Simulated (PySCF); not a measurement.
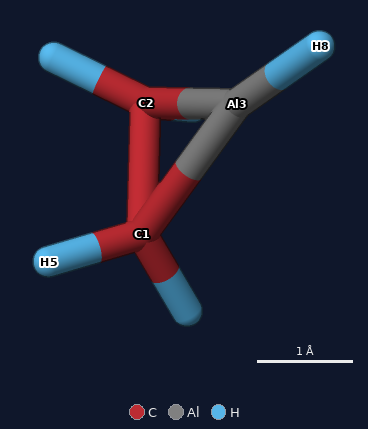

Figure 1. The structure (stick view, seen at a tilt; atoms are numbered from 1 in the order of the input). Sticks mark near contacts. Bond lengths as drawn: Al–C 1.90 Å, Al–H 1.56 Å, C–C 1.59 Å and C–H 1.08 Å.

**Property calculation of C₂H₅Al**

The run: property calculation of C₂H₅Al. Method and program: r2SCANh/BFD-VTZ, RKS, dispersion D3(BJ), core potentials bfd (PySCF 2.14.0).

The geometry was optimised with HF/def2-mTZVPP.

Input file (job.py):
```python
# [CH2]1[CH2][AlH]1
from pyscf import gto, dft

molecule = gto.M(
    atom=[
    ('C', (-0.720998, 0.209890, -0.470001)),
    ('C', (0.763746, 0.474096, 0.022739)),
    ('Al', (-0.017177, -1.128284, 0.682332)),
    ('H', (-0.807864, 0.064871, -1.534348)),
    ('H', (-1.431971, 0.944835, -0.129637)),
    ('H', (0.871147, 1.355359, 0.633814)),
    ('H', (1.492810, 0.474844, -0.771025)),
    ('H', (-0.057692, -2.452711, 1.510326)),
],
    spin=0,
    max_memory=1860,
    verbose=4,
    basis='bfd-vtz',
    ecp='bfd',
)

ks = dft.RKS(molecule)
ks.xc = 'r2scanh'
ks.disp = 'd3bj'
ks.kernel()

etot = ks.e_tot
print('E(%s) = %.9f' % ('R2SCANH', etot))
ks.analyze()
quad = ks.quad_moment()
```

Hardware: 1 thread of Intel Xeon @ 2.90GHz (Ice Lake), 16 GiB of memory available, shared host.

Command:
```bash
OMP_NUM_THREADS=1 python job.py
```

Output:
```
PySCF version 2.14.0

[INPUT] num. atoms = 8
[INPUT] num. electrons = 16
[INPUT] charge = 0
[INPUT] spin (= nelec alpha-beta = 2S) = 0
[INPUT] symmetry False subgroup None
[INPUT] Mole.unit = angstrom
[INPUT] Symbol           X                Y                Z      unit          X                Y                Z       unit  Magmom
[INPUT]  1 C     -0.720998000000   0.209890000000  -0.470001000000 AA   -1.362488756359   0.396634616285  -0.888173168272 Bohr   0.0
[INPUT]  2 C      0.763746000000   0.474096000000   0.022739000000 AA    1.443270768732   0.895911596752   0.042970482346 Bohr   0.0
[INPUT]  3 Al    -0.017177000000  -1.128284000000   0.682332000000 AA   -0.032459825642  -2.132147750729   1.289420606027 Bohr   0.0
[INPUT]  4 H     -0.807864000000   0.064871000000  -1.534348000000 AA   -1.526641705896   0.122588423427  -2.899497499774 Bohr   0.0
[INPUT]  5 H     -1.431971000000   0.944835000000  -0.129637000000 AA   -2.706033008320   1.785479382903  -0.244978425610 Bohr   0.0
[INPUT]  6 H      0.871147000000   1.355359000000   0.633814000000 AA    1.646229244236   2.561257310464   1.197734873915 Bohr   0.0
[INPUT]  7 H      1.492810000000   0.474844000000  -0.771025000000 AA    2.821002056012   0.897325111893  -1.457026085193 Bohr   0.0
[INPUT]  8 H     -0.057692000000  -2.452711000000   1.510326000000 AA   -0.109022079578  -4.634952052708   2.854102498810 Bohr   0.0

nuclear repulsion = 30.2144223795627
number of shells = 52
number of NR pGTOs = 408
number of NR cGTOs = 152
basis = bfd-vtz
ecp = bfd

******** <class 'pyscf.dft.rks.RKS'> ********
method = RKS
initial guess = minao
damping factor = 0
level_shift factor = 0
DIIS = <class 'pyscf.scf.diis.CDIIS'>
diis_start_cycle = 1
diis_space = 8
diis_damp = 0
SCF conv_tol = 1e-09
SCF conv_tol_grad = None
SCF max_cycles = 50
direct_scf = True
direct_scf_tol = 1e-13
XC library pyscf.dft.libxc version 7.0.0
    S. Lehtola, C. Steigemann, M. J.T. Oliveira, and M. A.L. Marques.,  SoftwareX 7, 1–5 (2018)
XC functionals = r2scanh
radial grids:
    Treutler-Ahlrichs [JCP 102, 346 (1995); DOI:10.1063/1.469408] (M4) radial grids

becke partition: Becke, JCP 88, 2547 (1988); DOI:10.1063/1.454033
pruning grids: <function nwchem_prune>
grids dens level: 3
symmetrized grids: False
atomic radii adjust function: <function treutler_atomic_radii_adjust>
small_rho_cutoff = 0
Set gradient conv threshold to 3.16228e-05
Initial guess from minao.
tot grids = 96456
Calc dispersion correction with DFTD3.
Parameters: xc=r2scanh, version=d3bj, atm=False
init E= -15.9018818074372
  HOMO = -0.317823054087463  LUMO = -0.103904052007761  gap/eV = 5.82103
cycle= 1 E= -16.1150595982767  delta_E= -0.213  |g|= 0.779  |ddm|= 4.74
  HOMO = -0.0851962251321108  LUMO = -0.0372403874092996  gap/eV = 1.30494
cycle= 2 E= -15.6529448989422  delta_E= 0.462  |g|= 1.34  |ddm|= 3.49
  HOMO = -0.201826940551639  LUMO = -0.0433944920993278  gap/eV = 4.31117
cycle= 3 E= -16.2887144496516  delta_E= -0.636  |g|= 0.103  |ddm|= 2.47
  HOMO = -0.195189005652096  LUMO = -0.0541566821085495  gap/eV = 3.83768
cycle= 4 E= -16.2940536179063  delta_E= -0.00534  |g|= 0.0345  |ddm|= 0.33
  HOMO = -0.193224269868474  LUMO = -0.048661316824708  gap/eV = 3.93376
cycle= 5 E= -16.2945176603058  delta_E= -0.000464  |g|= 0.00845  |ddm|= 0.109
  HOMO = -0.194891259984734  LUMO = -0.0491657755066242  gap/eV = 3.96539
cycle= 6 E= -16.2945403219176  delta_E= -2.27e-05  |g|= 0.00155  |ddm|= 0.0202
  HOMO = -0.195033374013401  LUMO = -0.0491512569614175  gap/eV = 3.96965
cycle= 7 E= -16.2945411824792  delta_E= -8.61e-07  |g|= 0.000135  |ddm|= 0.00506
  HOMO = -0.195049130090392  LUMO = -0.0491596538859346  gap/eV = 3.96985
cycle= 8 E= -16.2945411897897  delta_E= -7.31e-09  |g|= 2.94e-05  |ddm|= 0.000686
  HOMO = -0.195047039635407  LUMO = -0.0491539220443453  gap/eV = 3.96995
cycle= 9 E= -16.2945411899963  delta_E= -2.07e-10  |g|= 2.23e-05  |ddm|= 0.000133
  HOMO = -0.195046373445477  LUMO = -0.0491537627956622  gap/eV = 3.96994
Extra cycle  E= -16.2945411898334  delta_E= 1.63e-10  |g|= 3.32e-05  |ddm|= 8.13e-05
converged SCF energy = -16.2945411898334
E(R2SCANH) = -16.294541190
**** SCF Summaries ****
Total Energy =                         -16.294541189833438
Nuclear Repulsion Energy =              30.214422379562709
One-electron Energy =                  -82.838308736114868
Two-electron Energy =                   36.330577722631425
Two-electron Coulomb Energy =           42.354704044942920
DFT Exchange-Correlation Energy =       -6.024126322311493
HOMO-LUMO gap [eV] =                     3.969940145857675
Empirical Dispersion Energy =           -0.001232555912703
**** MO energy ****
MO #1   energy= -0.728149877902196 occ= 2
MO #2   energy= -0.569971580677713 occ= 2
MO #3   energy= -0.425203538302797 occ= 2
MO #4   energy= -0.419766414664533 occ= 2
MO #5   energy= -0.361219590151238 occ= 2
MO #6   energy= -0.334190600294349 occ= 2
MO #7   energy= -0.263583599043616 occ= 2
MO #8   energy= -0.195046373445477 occ= 2
MO #9   energy= -0.0491537627956622 occ= 0
MO #10  energy= -0.00332115118786735 occ= 0
MO #11  energy= 0.0101264464297223 occ= 0
MO #12  energy= 0.0738866578041739 occ= 0
MO #13  energy= 0.080462685922412  occ= 0
MO #14  energy= 0.108945736786147  occ= 0
MO #15  energy= 0.109292909493581  occ= 0
MO #16  energy= 0.171314612036348  occ= 0
MO #17  energy= 0.184479434113192  occ= 0
MO #18  energy= 0.187311530854535  occ= 0
MO #19  energy= 0.19104858166175   occ= 0
MO #20  energy= 0.235357316234472  occ= 0
MO #21  energy= 0.249102691847517  occ= 0
MO #22  energy= 0.281088289515039  occ= 0
MO #23  energy= 0.282724155676165  occ= 0
MO #24  energy= 0.300722681354102  occ= 0
MO #25  energy= 0.334767978271386  occ= 0
MO #26  energy= 0.337318598052936  occ= 0
MO #27  energy= 0.383092407495508  occ= 0
MO #28  energy= 0.383526435286912  occ= 0
MO #29  energy= 0.427528448004367  occ= 0
MO #30  energy= 0.488330827435184  occ= 0
MO #31  energy= 0.492412397496064  occ= 0
MO #32  energy= 0.502767189856235  occ= 0
MO #33  energy= 0.533282916377641  occ= 0
MO #34  energy= 0.557939785400656  occ= 0
MO #35  energy= 0.573787446667299  occ= 0
MO #36  energy= 0.656899443821799  occ= 0
MO #37  energy= 0.668703698541073  occ= 0
MO #38  energy= 0.702037742620055  occ= 0
MO #39  energy= 0.705741364400523  occ= 0
MO #40  energy= 0.753569894051173  occ= 0
MO #41  energy= 0.768953652859864  occ= 0
MO #42  energy= 0.79372345291816   occ= 0
MO #43  energy= 0.803596165156847  occ= 0
MO #44  energy= 0.811473485068152  occ= 0
MO #45  energy= 0.834293794684167  occ= 0
MO #46  energy= 0.838483499493961  occ= 0
MO #47  energy= 0.849129379764769  occ= 0
MO #48  energy= 0.850365837211454  occ= 0
MO #49  energy= 0.918418066191503  occ= 0
MO #50  energy= 0.95007886152924   occ= 0
MO #51  energy= 0.982430985730746  occ= 0
MO #52  energy= 1.03590560675143   occ= 0
MO #53  energy= 1.06921662002807   occ= 0
MO #54  energy= 1.07439867736075   occ= 0
MO #55  energy= 1.13563945317061   occ= 0
MO #56  energy= 1.15770966765826   occ= 0
MO #57  energy= 1.19868064938497   occ= 0
MO #58  energy= 1.21251158555089   occ= 0
MO #59  energy= 1.21399316148827   occ= 0
MO #60  energy= 1.2356312988148    occ= 0
MO #61  energy= 1.30639161488858   occ= 0
MO #62  energy= 1.30663807771449   occ= 0
MO #63  energy= 1.41106415167118   occ= 0
MO #64  energy= 1.4200718176554    occ= 0
MO #65  energy= 1.48634624215346   occ= 0
MO #66  energy= 1.49691747274175   occ= 0
MO #67  energy= 1.50342869054415   occ= 0
MO #68  energy= 1.53713528992244   occ= 0
MO #69  energy= 1.57357638480784   occ= 0
MO #70  energy= 1.65937871592665   occ= 0
MO #71  energy= 1.71532217008088   occ= 0
MO #72  energy= 1.7742283616145    occ= 0
MO #73  energy= 1.79764004713777   occ= 0
MO #74  energy= 1.89349904683422   occ= 0
MO #75  energy= 1.96237513614218   occ= 0
MO #76  energy= 1.99892082519604   occ= 0
MO #77  energy= 2.08409809859941   occ= 0
MO #78  energy= 2.08733256834442   occ= 0
MO #79  energy= 2.12903017054895   occ= 0
MO #80  energy= 2.22972662725416   occ= 0
MO #81  energy= 2.265366620942     occ= 0
MO #82  energy= 2.56996130218229   occ= 0
MO #83  energy= 2.58453156387915   occ= 0
MO #84  energy= 2.66927476354068   occ= 0
MO #85  energy= 2.77268510409397   occ= 0
MO #86  energy= 2.8297828342035    occ= 0
MO #87  energy= 2.9243459528715    occ= 0
MO #88  energy= 2.97418376090014   occ= 0
MO #89  energy= 2.98161719262621   occ= 0
MO #90  energy= 2.98342519743439   occ= 0
MO #91  energy= 3.0409340270532    occ= 0
MO #92  energy= 3.0499166620323    occ= 0
MO #93  energy= 3.08367669768059   occ= 0
MO #94  energy= 3.1095748733255    occ= 0
MO #95  energy= 3.1567068432639    occ= 0
MO #96  energy= 3.1807777439791    occ= 0
MO #97  energy= 3.19646624095973   occ= 0
MO #98  energy= 3.24692903446359   occ= 0
MO #99  energy= 3.27722747550502   occ= 0
MO #100 energy= 3.29383551299028   occ= 0
MO #101 energy= 3.32039483774454   occ= 0
MO #102 energy= 3.36803901060521   occ= 0
MO #103 energy= 3.38655322278978   occ= 0
MO #104 energy= 3.39547217629765   occ= 0
MO #105 energy= 3.39719366204487   occ= 0
MO #106 energy= 3.47492744052025   occ= 0
MO #107 energy= 3.4875651989455    occ= 0
MO #108 energy= 3.51676014126305   occ= 0
MO #109 energy= 3.52459162403147   occ= 0
MO #110 energy= 3.57312007339601   occ= 0
MO #111 energy= 3.62361366895331   occ= 0
MO #112 energy= 3.62874517336609   occ= 0
MO #113 energy= 3.63278168933117   occ= 0
MO #114 energy= 3.64830704377604   occ= 0
MO #115 energy= 3.77805873944146   occ= 0
MO #116 energy= 3.86873267832955   occ= 0
MO #117 energy= 3.90158245800954   occ= 0
MO #118 energy= 3.91093196972218   occ= 0
MO #119 energy= 4.08901742300056   occ= 0
MO #120 energy= 4.24777662707122   occ= 0
MO #121 energy= 4.31383731159988   occ= 0
MO #122 energy= 4.4293115715489    occ= 0
MO #123 energy= 4.46354726041183   occ= 0
MO #124 energy= 4.55482405918043   occ= 0
MO #125 energy= 4.60946375619226   occ= 0
MO #126 energy= 4.67223380203815   occ= 0
MO #127 energy= 4.7582627530729    occ= 0
MO #128 energy= 4.77372075979068   occ= 0
MO #129 energy= 4.85769141691654   occ= 0
MO #130 energy= 4.87682202681731   occ= 0
MO #131 energy= 4.92447358427255   occ= 0
MO #132 energy= 4.97219854153485   occ= 0
MO #133 energy= 4.98112528325116   occ= 0
MO #134 energy= 4.99027259831914   occ= 0
MO #135 energy= 5.08848715745497   occ= 0
MO #136 energy= 5.12537356214134   occ= 0
MO #137 energy= 5.14559552618509   occ= 0
MO #138 energy= 5.20908430110498   occ= 0
MO #139 energy= 5.21450724657501   occ= 0
MO #140 energy= 5.40533224857293   occ= 0
MO #141 energy= 5.43872577285173   occ= 0
MO #142 energy= 5.45262522367504   occ= 0
MO #143 energy= 5.47642776196162   occ= 0
MO #144 energy= 5.52642837886225   occ= 0
MO #145 energy= 5.68785553140206   occ= 0
MO #146 energy= 5.76437126912372   occ= 0
MO #147 energy= 5.79331857404082   occ= 0
MO #148 energy= 6.11237488188017   occ= 0
MO #149 energy= 6.1361265018914    occ= 0
MO #150 energy= 6.3584643111061    occ= 0
MO #151 energy= 7.19083633540461   occ= 0
MO #152 energy= 7.96765045628443   occ= 0
 ** Mulliken pop on meta-lowdin orthogonal AOs  **
 ** Mulliken pop  **
pop of  0 C 2s            1.05250
pop of  0 C 3s            0.00038
pop of  0 C 4s            0.00109
pop of  0 C 2px           1.03946
pop of  0 C 2py           1.29591
pop of  0 C 2pz           1.18194
pop of  0 C 3px           0.00232
pop of  0 C 3py           0.00208
pop of  0 C 3pz           0.00251
pop of  0 C 4px           0.00004
pop of  0 C 4py           0.00013
pop of  0 C 4pz           0.00005
pop of  0 C 3dxy          0.00134
pop of  0 C 3dyz          0.00198
pop of  0 C 3dz^2         0.00045
pop of  0 C 3dxz          0.00211
pop of  0 C 3dx2-y2       0.00117
pop of  0 C 4dxy          0.00082
pop of  0 C 4dyz          0.00026
pop of  0 C 4dz^2         0.00090
pop of  0 C 4dxz          0.00041
pop of  0 C 4dx2-y2       0.00028
pop of  0 C 4f-3          0.00048
pop of  0 C 4f-2          0.00043
pop of  0 C 4f-1          0.00029
pop of  0 C 4f+0          0.00105
pop of  0 C 4f+1          0.00013
pop of  0 C 4f+2          0.00004
pop of  0 C 4f+3          0.00028
pop of  1 C 2s            1.05260
pop of  1 C 3s            0.00038
pop of  1 C 4s            0.00109
pop of  1 C 2px           1.03686
pop of  1 C 2py           1.27750
pop of  1 C 2pz           1.20276
pop of  1 C 3px           0.00242
pop of  1 C 3py           0.00276
pop of  1 C 3pz           0.00173
pop of  1 C 4px           0.00004
pop of  1 C 4py           0.00010
pop of  1 C 4pz           0.00008
pop of  1 C 3dxy          0.00274
pop of  1 C 3dyz          0.00127
pop of  1 C 3dz^2         0.00114
pop of  1 C 3dxz          0.00077
pop of  1 C 3dx2-y2       0.00114
pop of  1 C 4dxy          0.00040
pop of  1 C 4dyz          0.00057
pop of  1 C 4dz^2         0.00023
pop of  1 C 4dxz          0.00084
pop of  1 C 4dx2-y2       0.00061
pop of  1 C 4f-3          0.00020
pop of  1 C 4f-2          0.00024
pop of  1 C 4f-1          0.00012
pop of  1 C 4f+0          0.00014
pop of  1 C 4f+1          0.00040
pop of  1 C 4f+2          0.00139
pop of  1 C 4f+3          0.00020
pop of  2 Al 3s           0.84159
pop of  2 Al 4s           0.00419
pop of  2 Al 5s           0.00030
pop of  2 Al 3px          0.56779
pop of  2 Al 3py          0.48844
pop of  2 Al 3pz          0.27028
pop of  2 Al 4px          0.01357
pop of  2 Al 4py          0.00682
pop of  2 Al 4pz          0.00493
pop of  2 Al 5px          0.00057
pop of  2 Al 5py          0.00100
pop of  2 Al 5pz          0.00055
pop of  2 Al 3dxy         0.00248
pop of  2 Al 3dyz         0.00116
pop of  2 Al 3dz^2        0.00058
pop of  2 Al 3dxz         0.00112
pop of  2 Al 3dx2-y2      0.00058
pop of  2 Al 4dxy         0.00327
pop of  2 Al 4dyz         0.00266
pop of  2 Al 4dz^2        0.00087
pop of  2 Al 4dxz         0.00162
pop of  2 Al 4dx2-y2      0.00249
pop of  2 Al 4f-3         0.00006
pop of  2 Al 4f-2         0.00005
pop of  2 Al 4f-1         0.00004
pop of  2 Al 4f+0         0.00020
pop of  2 Al 4f+1         0.00005
pop of  2 Al 4f+2         0.00021
pop of  2 Al 4f+3         0.00003
pop of  3 H 1s            0.85431
pop of  3 H 2s            0.00756
pop of  3 H 2px           0.00042
pop of  3 H 2py           0.00046
pop of  3 H 2pz           0.00125
pop of  3 H 3px           0.00010
pop of  3 H 3py           0.00008
pop of  3 H 3pz           0.00011
pop of  3 H 3dxy          0.00001
pop of  3 H 3dyz          0.00006
pop of  3 H 3dz^2         0.00019
pop of  3 H 3dxz          0.00003
pop of  3 H 3dx2-y2       0.00001
pop of  4 H 1s            0.85433
pop of  4 H 2s            0.00756
pop of  4 H 2px           0.00081
pop of  4 H 2py           0.00084
pop of  4 H 2pz           0.00049
pop of  4 H 3px           0.00012
pop of  4 H 3py           0.00009
pop of  4 H 3pz           0.00008
pop of  4 H 3dxy          0.00016
pop of  4 H 3dyz          0.00004
pop of  4 H 3dz^2         0.00003
pop of  4 H 3dxz          0.00005
pop of  4 H 3dx2-y2       0.00002
pop of  5 H 1s            0.85429
pop of  5 H 2s            0.00756
pop of  5 H 2px           0.00044
pop of  5 H 2py           0.00113
pop of  5 H 2pz           0.00056
pop of  5 H 3px           0.00010
pop of  5 H 3py           0.00010
pop of  5 H 3pz           0.00009
pop of  5 H 3dxy          0.00004
pop of  5 H 3dyz          0.00014
pop of  5 H 3dz^2         0.00005
pop of  5 H 3dxz          0.00001
pop of  5 H 3dx2-y2       0.00007
pop of  6 H 1s            0.85428
pop of  6 H 2s            0.00755
pop of  6 H 2px           0.00085
pop of  6 H 2py           0.00056
pop of  6 H 2pz           0.00073
pop of  6 H 3px           0.00012
pop of  6 H 3py           0.00008
pop of  6 H 3pz           0.00009
pop of  6 H 3dxy          0.00004
pop of  6 H 3dyz          0.00002
pop of  6 H 3dz^2         0.00004
pop of  6 H 3dxz          0.00018
pop of  6 H 3dx2-y2       0.00003
pop of  7 H 1s            1.13177
pop of  7 H 2s            0.00047
pop of  7 H 2px           0.00001
pop of  7 H 2py           0.00581
pop of  7 H 2pz           0.00228
pop of  7 H 3px           0.00021
pop of  7 H 3py           0.00101
pop of  7 H 3pz           0.00042
pop of  7 H 3dxy          0.00001
pop of  7 H 3dyz          0.00033
pop of  7 H 3dz^2         0.00001
pop of  7 H 3dxz          0.00001
pop of  7 H 3dx2-y2       0.00024
 ** Mulliken atomic charges  **
charge of    0C =     -0.59083
charge of    1C =     -0.59075
charge of    2Al =      0.78249
charge of    3H =      0.13540
charge of    4H =      0.13538
charge of    5H =      0.13542
charge of    6H =      0.13544
charge of    7H =     -0.14256
Dipole moment(X, Y, Z, Debye): -0.01025, -0.67567,  0.40177
Traceless quadrupole moment (Debye*A):
```

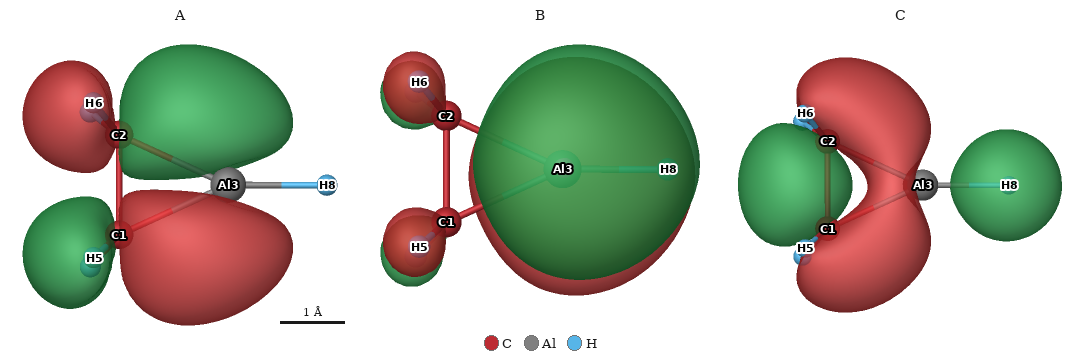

Figure 2. Three frontier orbitals at ±0.08 Å⁻³ᐟ² (green and red are the two phases). C is the HOMO−1 (−7.17 eV). By Hirshfeld shares it lies mainly on C1 (30 %), C2 (30 %), Al3 (15 %) and H8 (10 %). A is the HOMO (−5.31 eV). By Hirshfeld shares it lies mainly on Al3 (30 %), C1 (30 %) and C2 (30 %). B is the LUMO (−1.34 eV). It lies mainly on Al3 (75 %). The HOMO–LUMO gap is 3.97 eV between the orbital energies.

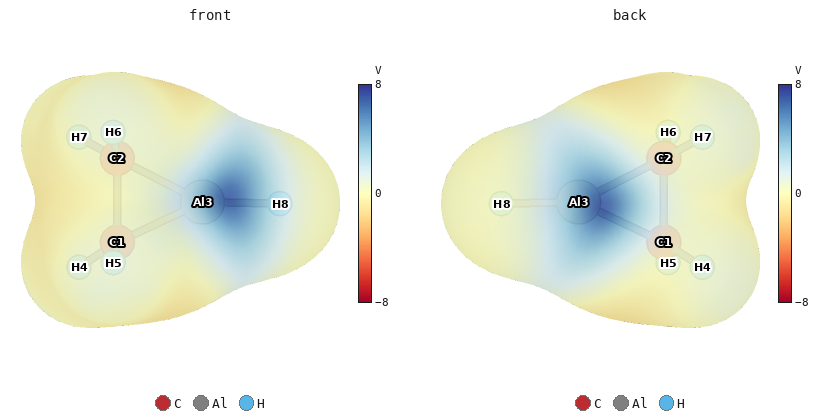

Figure 3. The molecular electrostatic potential painted on the density surface at 0.004 e/bohr³, seen at a tilt and from behind; the colour scale runs from red (negative) to blue (positive).

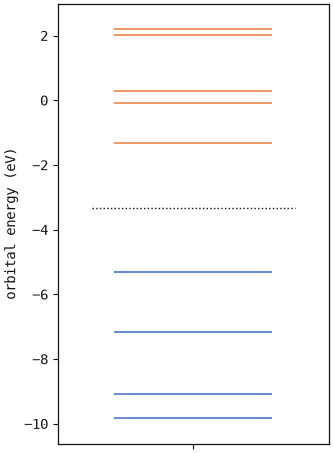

Figure 4. Orbital energies near the frontier; the dotted line parts filled from empty levels, and levels within 0.02 eV of each other stand side by side. Highest filled −5.31 eV, lowest empty −1.34 eV, 3.97 eV apart.

Summary:

| quantity | value |
| --- | --- |
| outcome | converged |
| total energy | −16.294541 hartree |
| dispersion energy | −0.001233 hartree |
| basis functions | 152 |
| HOMO | −5.31 eV |
| LUMO | −1.34 eV |
| dipole moment | 0.79 D |
| wall time | 54 s |
| peak memory | 1.1 GiB |
